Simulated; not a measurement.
# AlO− (triplet): trial inputs and their diagnosis

3 inputs are run for AlO− (triplet) as typed; the log has to tell whether the result can be used and what must change.

The runs use an electronic-structure code, Gaussian basis; the settings change from run to run.

28 further runs of the same task are left out: 7 for a known fault of the program, 8 that didn't finish, 13 set aside as unsound or not needed.

### Step 1. The geometry

The geometry is a PBE0/def2-TZVPD stationary point (not a proven minimum).

2 atoms, charge -1, spin multiplicity 3.

Atoms are counted from 1 here; the program's logs count them from 0.

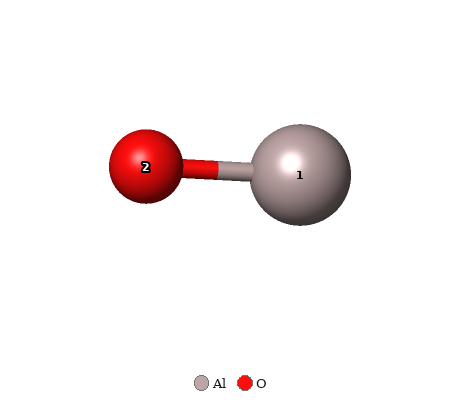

The geometry (aluminium light grey, oxygen red); atoms are numbered from 1 in the order of the file.

### Step 2. Try 1

Input file in.yaml:

```yaml
crystal:
  periodic: [false, false, false]
  atoms:
    - {symbol: Al, position_ang: [0.000000, 0.000000, 0.000000]}
    - {symbol: O, position_ang: [0.000000, 0.000000, 1.656900]}
basis:
  gaussian: {orbitals: "6-31++G**"}
total_charge: -1
magnetization: {spin_polarized: false, initial_magnetization: 6}
correlation: {method: mp2, electrons: valence}
```

On the command line:

```bash
dft run in.yaml --threads 1 --pin off --events-out ev --progress --plain --max-ram 2393MiB
```

The program printed:

```text
Functional definition: HF
  name "HF"
  cite "Fock, Z. Phys. 61, 126 (1930) doi:10.1007/BF01340294"
  parent pbe
  exchange = exact_x
  correlation = 0
346 factors; integrals over basis functions are off by at most 7.4e-4 eV
mean field evaluation 1: about -8587.2721 eV, gradient 6.0e1 eV
mean field evaluation 2: about -8587.7433 eV, gradient 6.0e1 eV
mean field evaluation 4: about -8610.7196 eV, gradient 7.3e0 eV
mean field evaluation 8: about -8611.3206 eV, gradient 4.4e-1 eV
mean field evaluation 16: about -8611.3256 eV, gradient 7.2e-5 eV
mean field evaluation 32: about -8610.5185 eV, gradient 4.2e0 eV
mean field evaluation 64: about -8593.0001 eV, gradient 5.4e1 eV
mean field evaluation 96: about -8609.0629 eV, gradient 3.4e0 eV
mean field evaluation 128: about -8609.8883 eV, gradient 2.4e-4 eV
a density is far from that of the atoms, so the factors are made again for it
368 factors; integrals over basis functions are off by at most 5.3e-4 eV
mean field evaluation 160: about -8610.5205 eV, gradient 3.7e0 eV
mean field evaluation 192: about -8593.0444 eV, gradient 5.4e1 eV
mean field evaluation 224: about -8609.0777 eV, gradient 3.3e0 eV
mean field evaluation 256: about -8609.8884 eV, gradient 8.9e-3 eV
mean field -8611.32561981 eV, -316.4603795617 hartree, gradient 9.8e-6 eV, S^2 12.000000; 8 other end points of the search recorded, 0 dependent functions left out
mean field evaluation 288: about -8610.6425 eV, gradient 3.9e0 eV
mean field evaluation 320: about -8587.5319 eV, gradient 4.4e1 eV
mean field evaluation 352: about -8607.5267 eV, gradient 9.8e0 eV
mean field evaluation 384: about -8609.8976 eV, gradient 3.1e-1 eV
6 core orbitals not correlated: weight in the atoms' cores, before any rotation towards them, 1.000 or more for the frozen orbitals, at most 0.000 for the correlated occupied ones
reference -8611.32561981 eV, -316.4603795617 hartree; 8, 2 occupied and 28, 34 virtual orbitals, 368 factors
second order -3.17043686 eV of doubles, -0.11018240 eV of singles
Total energy: -8614.60623907 eV, -316.5809400959 hartree
```

It took 1.3 s on 1 thread of Intel Xeon 6975P-C, shared host.

Diagnosis: The run converged, which proves nothing about the input. Far too many unpaired electrons are asked for. Its energy belongs to the state of multiplicity 7, not to the triplet that was meant. Fix: set initial_magnetization to that of the wanted state.

### Step 3. Try 2

Input file in.yaml:

```yaml
crystal:
  periodic: [false, false, false]
  atoms:
    - {symbol: Al, position_ang: [0.000000, 0.000000, 0.000000]}
    - {symbol: O, position_ang: [0.000000, 0.000000, 1.656900]}
basis:
  gaussian: {orbitals: def2-mTZVP}
total_charge: -1
magnetization: {spin_polarized: false, initial_magnetization: 2}
correlation: {method: sc_nevpt2, electrons: valence}
output: {forces: true}
```

The command is unchanged.

The program printed:

```text
Error: this correlation method needs an active space: name one as the reference
```

Run time: 0.03 s. Hardware: 1 thread of Intel Xeon 6975P-C, shared host.

Diagnosis: The run was refused. This method needs an active space and has none. Cure: add an active_space block.

### Step 4. Try 3

Input file in.yaml:

```yaml
crystal:
  periodic: [false, false, false]
  atoms:
    - {symbol: Al, position_ang: [0.000000, 0.000000, 0.000000]}
    - {symbol: O, position_ang: [0.000000, 0.000000, 1.656900]}
basis:
  gaussian: {orbitals: STO-3G}
total_charge: -1
magnetization: {spin_polarized: false, initial_magnetization: 2}
correlation: {active_space: {ras: {orbitals: [4, 2, 2], electrons: 7, max_holes: 2, max_particles: 2}, fixed_orbitals: true}}
```

Same command.

The program printed:

```text
Functional definition: HF
  name "HF"
  cite "Fock, Z. Phys. 61, 126 (1930) doi:10.1007/BF01340294"
  parent pbe
  exchange = exact_x
  correlation = 0
162 factors; integrals over basis functions are off by at most 2.1e-5 eV
mean field evaluation 1: about -8500.0528 eV, gradient 4.5e0 eV
mean field evaluation 2: about -8500.0786 eV, gradient 4.5e0 eV
mean field evaluation 4: about -8500.3662 eV, gradient 1.6e0 eV
mean field evaluation 8: about -8500.5002 eV, gradient 6.6e-2 eV
mean field evaluation 16: about -8500.5721 eV, gradient 6.1e-1 eV
mean field evaluation 32: about -8500.9637 eV, gradient 4.3e-2 eV
mean field evaluation 64: about -8500.9638 eV, gradient 4.0e-3 eV
mean field evaluation 96: about -8500.4115 eV, gradient 2.6e0 eV
mean field evaluation 128: about -8500.4742 eV, gradient 6.5e-2 eV
mean field -8501.23668746 eV, -312.4146859189 hartree, gradient 1.2e-6 eV, S^2 2.000000; 16 other end points of the search recorded, 0 dependent functions left out
reference -8501.23668746 eV, -312.4146859189 hartree; 12, 10 occupied and 2, 4 virtual orbitals, 162 factors
Error: 7 electrons in 8 orbitals form no window around the highest filled level of the reference
```

Run time: 0.15 s. Hardware: 1 thread of Intel Xeon 6975P-C, shared host.

Diagnosis: The run stopped with an error. The electron count of the restricted space is wrong. To mend it, count the correlated electrons again.

### Step 5. Summary

```tsv
try	level	ended	cause	time
1	MP2 on ROHF/6-31++G**	converged	far too many unpaired electrons are asked for	1.3 s
2	'sc_nevpt2'/def2-mTZVP	refused	this method needs an active space and has none	0.03 s
3	CISD/STO-3G	stopped by an error	the electron count of the restricted space is wrong	0.15 s
```

1 converged, 1 refused, 1 stopped by an error. The input that converges on a wrong geometry or spin is the dangerous one: no error points at it, so geometry and ⟨S²⟩ have to be checked.
